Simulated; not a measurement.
# Ti_Al (−1) in a 72-atom cell of AlN (P6_3mc), part 2 of 2

One charge state (−1) of a substitutional impurity in AlN (P6_3mc), run in a cell of 72 host atoms with 1 Al taken out and 1 Ti put in.

Plane-wave PAW DFT, r2SCAN; relaxation and single points of a defect supercell at fixed charge in a uniform background.

So far: Set-up; Relaxing the atoms, r2SCAN.

## Step 3: Single point on the relaxed structure

Level of this step: plane-wave PAW DFT, r2SCAN; single point of a charged defect supercell on the structure relaxed with r2SCAN; PAW set soft_1.

The relaxed structure is kept and the sampling changed to a 2×2×2 shifted mesh. This run also reports how far each state near the gap is spread, and the spin density at the nuclei.

The sampling is now a 2×2×2 shifted mesh.

qm1_M2.point/input.yaml reads:

```yaml
crystal:
  checkpoint: "../qm1_M2.relax_smeared.run"
  host: checkpoint
total_charge: -1
basis:
  ecutwfc: 500
  xc_grid: 2
hamiltonian:
  xc: r2scan
  pseudopotentials: { kind: paw, paw: { folder: soft_1 } }
kpoints:
  mp_grid: { grid: [2, 2, 2], shift: [0.5, 0.5, 0.5] }
magnetization:
  spin_polarized: true
  initial_magnetization: 2
  spin_locking: { lock_magnetization: hard }
scf:
  occupations: { method: fermi_dirac, width: 0.01 }
  max_iter: 100
output:
  forces: true
  eigenvalues: true
  charged_corrections:
    epsilon: [4.49, 4.49, 4.72]
    static_epsilon: [8.15, 8.15, 9.65]
    defect_position: [0.444444, 0.555556, 0.499602]
  eigenstates: { localisation: true }
  populations: true
  efg: {}
  band_densities: [{ bands: [v1, v1] }, { bands: [c1, c1] }]
  write_density: true
  write_potential: true
  volumetric_format: npy
  elf: true
checkpoint:
  read: "../qm1_M2.relax_smeared.run"
  write: "../qm1_M2.point.run"
  compress: false
  write_wavefunctions: false
  write_every: 100000
```

On the command line:

```
$ dft run input.yaml --threads 4 --pin off --max-ram 7536MiB --backend cpu --events-out ev --progress --plain --runs-dir out
```

Numbers of over 12 decimals in the logs are rounded to 6 here.

Log:

```text
[...]
crystal.checkpoint: the structure is that of <dir>, a `relax` run, at its step 8: its result, under r2scan at a charge of -1 e; 72 atoms read, 1 with a starting moment; crystal.structure_sha256 for this input is
[...]
Crystal: 72 atoms, lattice volume = 748.907 Å³
Basis set: ecut = 500 eV, 18913 PW (Γ), exchange–correlation on 144×144×150 points (8 copies of the dense FFT grid, shifted against one another)
Bands: 222, of which v1, the nominal top of the filled ones, is band 149 counted from 1 (148 counted from 0)
Symmetry: 1 space group operations
[...]
k-points: 4 of 8 (time reversal used)
[...]
Stability of the state it starts from, as read at its close in the collinear treatment: not read, because the mixer in use, unlike msr1, does not test its closes by its own steps (another_mixer); its run was given moments
Starting moments: Σ|m| = 2 μB on 1 of 72 sites; this step starts from the density that it was given
[...]
SCF iter  10: F=-35376.622116 eV  HF=-35376.622116 eV  |F-HF|=5.22e-9  |Δ(HF+E_count)|=   1.18e-7  Δρ=1.92e-6 (↑1.92e-6 ↓1.69e-6)  dr2=5.93e-8  dr2_τ=4.53e-10  dr2_m=1.02e-9  M=2.000 μB ∫|m|=2.115 μB  ethr=3.36e-11  ⟨swp⟩=10.2  Hψ=9246  notcnv=0
SCF 1 converged in 10 iterations: F = -35376.622116 eV  dr2 = 5.93e-8
[...]
this state was not tested for a lower state beside it, because the mixer in use, unlike msr1, does not test its closes by its own steps (another_mixer; see scf.mixing.algorithm and scf.lower_state_search)
SCF converged after 10 iterations
Magnetization: 2.0000 μB (150.0000 up, 148.0000 down)
Absolute magnetization: 2.1148 μB (∫|ρ↑−ρ↓|, with the PAW one-centre terms)
[...]
Per-site moments (μB) at R_I (Å): [(0.0002465, 0.776563), (0.0019589, 0.755620), (0.000267642, 0.779453), [... 69 left out ...]
Free energy (F): -35376.622116 eV
[...]
Internal energy: -35376.622116 eV  (E = F + TS)
E sigma→0 (E₀):  -35376.622116 eV
Fermi energy:    11.826216 (↑ 11.826216, ↓ 9.825852) eV
[...]
--- Forces (eV/Å), atoms counted from 1 ---
  atom   1  Al     0.02414159    -0.00636147    -0.02686658
  atom   2  Al    -0.00830933    -0.00798980    -0.01201725
  [... 6 atoms left out ...]
  atom   9  Al     0.03758283    -0.02012931    -0.02810482
  [... 1 atom left out ...]
  atom  11  N      0.06606398    -0.00646308     0.03566884
  [... 1 atom left out ...]
  atom  13  Al     0.01546366    -0.02660723    -0.00424348
  [... 20 atoms left out ...]
  atom  34  Ti    -0.10480037     0.05540905    -0.02392012
  atom  35  N      0.09591198    -0.04847428     0.02925111
  atom  36  N     -0.04530591     0.02973593     0.02223607
  atom  37  Al     0.04699361    -0.02428219    -0.01148951
  [... 2 atoms left out ...]
  atom  40  N     -0.04891296     0.02741582    -0.00961028
  [... 2 atoms left out ...]
  atom  43  N      0.03696991    -0.05824569     0.02878823
  [... 1 atom left out ...]
  atom  45  Al     0.03023546    -0.00015090    -0.00264774
  [... 27 atoms left out ...]
  max |Σ_I F_I| component: 2.87e-2 eV/Å
--- PAW observables at the nuclei: V_zz in 10²¹ V/m², potentials from the cell's mean, atoms counted from 1 ---
  [... 16 lines on atoms farther from the defect left out ...]
  atom   9  Al V_zz =    +0.483077   η = 0.8311   by run symmetry: allowed
            electrostatic potential = -1231.100050 V   contact ρ = 10108.237365 e/Å³   contact ρ_s (e/Å³): all electrons +0.108474, valence +0.108578
  [... 2 lines on atoms farther from the defect left out ...]
  atom  11  N  V_zz =    -1.685733   η = 0.3673   by run symmetry: allowed
[...]
atom  13  Al V_zz =    -1.613064   η = 0.5316   by run symmetry: allowed
[...]
atom  34  Ti V_zz =    -0.358044   η = 0.8819   by run symmetry: allowed
[...]
atom  35  N  V_zz =    -1.773168   η = 0.3456   by run symmetry: allowed
[...]
atom  36  N  V_zz =    +0.906809   η = 0.0029   by run symmetry: allowed
[...]
atom  37  Al V_zz =    -1.661847   η = 0.4708   by run symmetry: allowed
[...]
atom  40  N  V_zz =    -0.367784   η = 0.0112   by run symmetry: allowed
[...]
atom  43  N  V_zz =    -1.690170   η = 0.3648   by run symmetry: allowed
[...]
atom  45  Al V_zz =    -1.613253   η = 0.5319   by run symmetry: allowed
[...]
F Makov-Payne    = n/a  (the rows are of the electrons' constant alone; dft place-levels tells what screens the charge)
[...]
--- Band table (eV; the first three rows and the last of 8) ---
[...]
[... further k-points left out ...]
--- Löwdin populations: 72 sites ---
  site symbol       q [e]    m [muB]
     0     Al      1.8734     0.0021
     1     Al      1.8899     0.0117
  [... 6 atoms left out ...]
     8     Al      1.8965     0.0123
  [... 1 atom left out ...]
    10      N      6.0641     0.0018
  [... 1 atom left out ...]
    12     Al      1.8896     0.0102
  [... 20 atoms left out ...]
    33     Ti     11.0739     1.7265
    34      N      6.0614     0.0013
    35      N      6.0539     0.0018
    36     Al      1.8893     0.0100
  [... 2 atoms left out ...]
    39      N      6.0657     0.0003
  [... 2 atoms left out ...]
    42      N      6.0641     0.0018
  [... 1 atom left out ...]
    44     Al      1.8896     0.0102
  [... 27 atoms left out ...]
  spilling = 0.008428 (of n_electrons = 298.000000)
--- Band densities, each state counted as filled ---
  window                                       electrons  max residual (eV)  cut levels
  bands: [v1, v1]                    1.000000 + 1.000000             2.8e-4           0
  bands: [c1, c1]                    1.000000 + 1.000000             2.5e-4           0
```

It took 3.5 min on 4 threads of Arm Neoverse V1, shared host; peak memory 4.7 GiB; 14 min of CPU time.

Under r2SCAN at a 2×2×2 shifted mesh the largest force component on this structure is 0.10 eV/Å, so it isn't at rest in these settings.

From eigenstates.tsv, first k-point; energies on the run's zero. The participation number counts the atoms that a state is spread over, of 72; bands count from 0.

```
spin  band  energy (eV)  occupation  participation  largest share on  share
down   142        6.599        1.00           42.6               N40   0.05
down   143        6.648        1.00           40.1               N11   0.06
down   144        6.702        1.00           27.1               N43   0.13
down   145        6.803        1.00           21.7               N11   0.16
down   146        6.996        1.00            9.2               N40   0.29
down   147        7.068        1.00            8.3               N35   0.26
down   148       12.646        0.00           11.3              Ti34   0.27
down   149       12.874        0.00           16.4              Ti34   0.22
down   150       13.000        0.00           32.5              Ti34   0.13
down   151       13.049        0.00           25.5              Ti34   0.17
down   152       13.137        0.00           51.3              Ti34   0.08
  up   144        6.673        1.00           30.2               N43   0.11
  up   145        6.777        1.00           28.2               N11   0.13
  up   146        6.972        1.00           10.1               N40   0.27
  up   147        7.008        1.00            9.0               N35   0.25
  up   148       11.306        1.00            2.1              Ti34   0.69
  up   149       11.333        1.00            2.0              Ti34   0.70
  up   150       12.319        0.00            5.3              Ti34   0.42
  up   151       12.570        0.00            4.4              Ti34   0.47
  up   152       12.872        0.00           16.6              Ti34   0.21
  up   153       13.053        0.00           62.0              Ti34   0.04
  up   154       13.144        0.00           56.0              Ti34   0.05
```

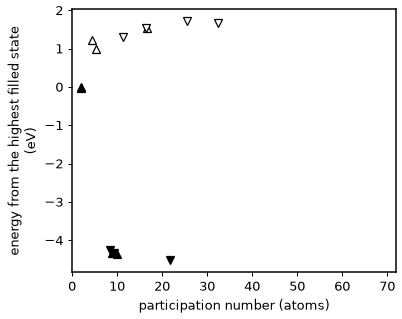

States next to the filling edge at the first k-point: energy against spread. Filled marks are occupied, open marks empty; triangles up and down are the spins.

Under r2SCAN at the first k-point of a 2×2×2 shifted mesh, the highest filled state is spin up, spread over 2 of 72 atoms, and the lowest empty one, 0.99 eV above it, is spin up, spread over 5 of 72 atoms.

Löwdin populations of the atoms near the centre, and their excess over far atoms of the same element, which can also hold differences between inequivalent host sites (the log counts sites from 0):

```
atom  distance from the centre (Å)  electrons  excess
Ti34                          0.20     11.074       -
 N40                          2.02      6.066  -0.011
 N11                          2.09      6.064  -0.013
 N35                          2.10      6.061  -0.016
 N43                          2.10      6.064  -0.013
 N36                          3.03      6.054  -0.023
Al13                          3.06      1.890   0.018
Al45                          3.06      1.890   0.018
```

The largest moments in the atoms' spheres: Ti34 1.09, N43 0.01, N11 0.01, N35 0.00, N40 0.00, Al33 0.00 μB.

Contact couplings A = (2/3) μ0 ge μB gN μN ρs / (2S h), for each element's most abundant magnetic isotope:

```
atom  isotope  distance from the centre (Å)  contact spin density (e/Å³)  A (MHz)
Ti34     47Ti                          0.20                       -0.966     18.1
Al33     27Al                          3.10                        0.117     10.1
 Al9     27Al                          3.09                        0.108      9.4
Al41     27Al                          3.09                        0.108      9.3
Al26     27Al                          3.12                        0.101      8.7
Al58     27Al                          3.13                        0.101      8.7
Al66     27Al                          3.13                       0.0994      8.6
 Al2     27Al                          3.12                       0.0994      8.6
Al10     27Al                          3.12                       0.0978      8.4
Al42     27Al                          3.12                       0.0978      8.4
```

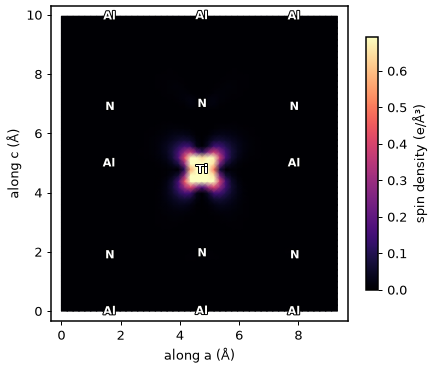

Spin density in the ac plane at fractional y = 0.556, through the centre, with atoms of Al and N and Ti within 0.45 Å of it.

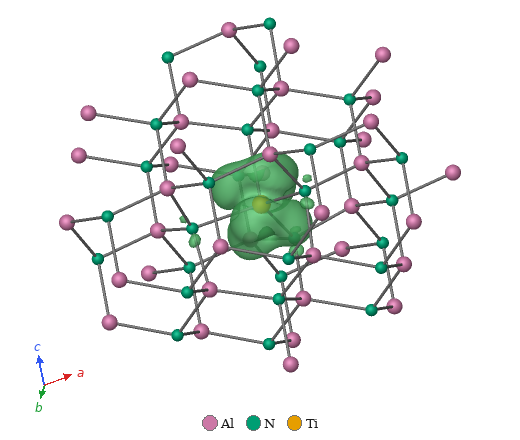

Surface of spin density = 0.034 e/Å³, which holds about 70 % of the integral of its size. Atoms within 5.5 Å of the centre are drawn.

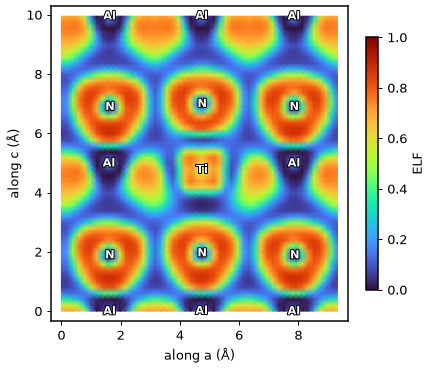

ELF in the ac plane at fractional y = 0.556, through the centre, with atoms of Al and N and Ti within 0.45 Å of it. It is the smooth field of the valence electrons, not physical close to the nuclei.

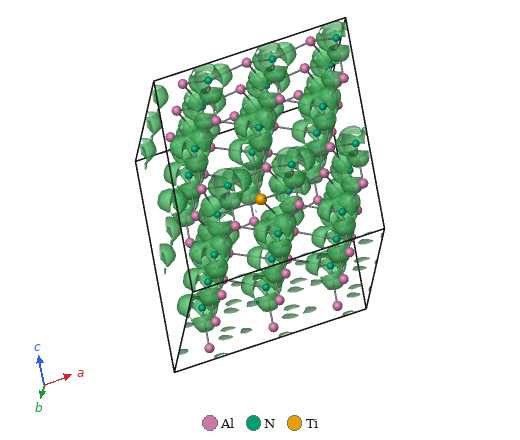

Surface of ELF = 0.82.

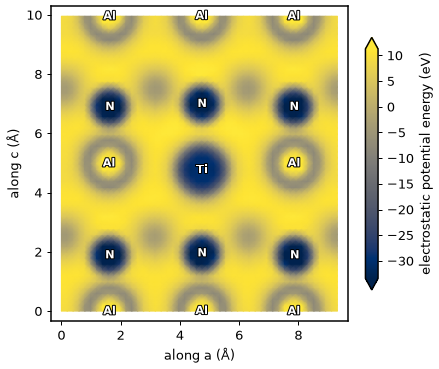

Electrostatic potential energy in the ac plane at fractional y = 0.556, through the centre, with atoms of Al and N and Ti within 0.45 Å of it. With pseudopotentials it is smooth inside the atoms' cores, unlike the true potential.

From the caveats of place-levels on the r2SCAN run of this state at a 2×2×2 shifted mesh, each cut to its opening words:

- charge −1 (2 μB): flagged: stability check not made

## Step 4: Summary of results

| Quantity | Value |
| --- | --- |
| charge | −1 |
| total moment | 2.00 μB, locked in the input |
| energy gained in the first finished relaxation of this state as set up | 3.58 eV, from the randomly displaced start |
| largest displacement from the ideal sites | 0.21 Å |
| neighbours of Ti34 | N 2.04, N 2.05, N 2.05, N 2.22, N 2.82, Al 2.93, Al 2.93, Al 2.93 Å |
| correction by place-levels, image charge and alignment (r2SCAN) | 0.11 eV |
| move of Ti34 off its site | 0.21 Å |
| highest filled state at the first k-point | spin up, spread over 2 of 72 atoms |
| lowest empty state at the first k-point | 0.99 eV above it, spin up, spread over 5 of 72 atoms |
| largest contact hyperfine coupling | 18.1 MHz (47Ti, Ti34) |

**Reading.** At charge −1 the cell relaxes by 3.58 eV from its start (a figure that depends in part on that start) in its first finished relaxation; after the last one (r2SCAN) atoms stand up to 0.21 Å from the ideal sites; at the first k-point the highest filled state is spread over 2 of 72 atoms and the lowest empty one lies 0.99 eV above it. place-levels (r2SCAN) holds charge −1 at 2 μB (lowest) and 0 μB (0.77 eV over the lowest), and puts (0/−1) at 4.48 eV above the valence top, with a gap of 4.88 eV. The energy fell by 3.579 eV from the randomly displaced start; against the sites as typed, N43 ends farthest off, by 0.21 Å, once the mean shift is taken out. Against a neutral run at the same places, place-levels reads the difference in charge as narrow (0.72 Å where it is widest against the cell, wide from 1.40 Å); the carrier so read can be that of either run. Fixed occupations did not converge here, and a width of 0.01 eV did. What this leaves open: r2SCAN makes the gap too small and tends to spread out bound carriers; force components of up to 0.10 eV/Å remain in a run at the final settings.

[Logs are printed without paths, hosts, clocks, repeated set-up lines and the standing remarks that a program may print on its own settings, such as how far it seeks lower states.]

[Hosts, paths, dates, database ids (printed as entryN), source tags and the programs' standing remarks are cut or masked in the printed files.]

[A defect's name tells the site on which it was built; relaxed atoms can leave that site.]

[For some hosts the program warned that the k-mesh of the response run may be too coarse for force constants and the static dielectric constant; such warnings are not shown here.]
